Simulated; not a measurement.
# Mn on the Si site in SiC: how the atoms around it move

Mn on the Si site in SiC, a crystal with space group P6₃mc: neutral, in a supercell of 108 atoms whose total spin moment was set to 1 μB. The atoms were relaxed with r²SCAN.

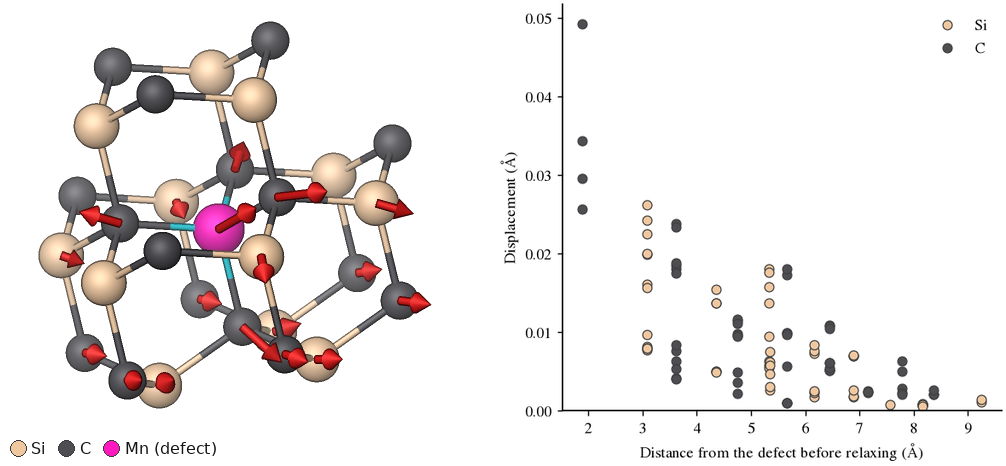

Left: the surroundings of the defect before relaxing, with arrows 30 times as long as the displacements. Right: how far each other atom moves.

The nearest neighbours of the Mn atom are four C. Their distance from it grows from 1.89 to 1.92 Å on average. The largest displacement of another atom is 0.05 Å; beyond 4.6 Å, half the shortest distance between a defect and its periodic image, no atom moves by more than 0.02 Å.

The run (relaxation of atoms, r2SCAN, spin-polarised, MnSi53C54, 108 atoms, k-mesh 1×1×1, cutoff 500 eV) took 6.1 min on 4 threads of Intel Xeon Platinum 8223CL at 3.00GHz (Skylake/Cascade Lake), shared host.
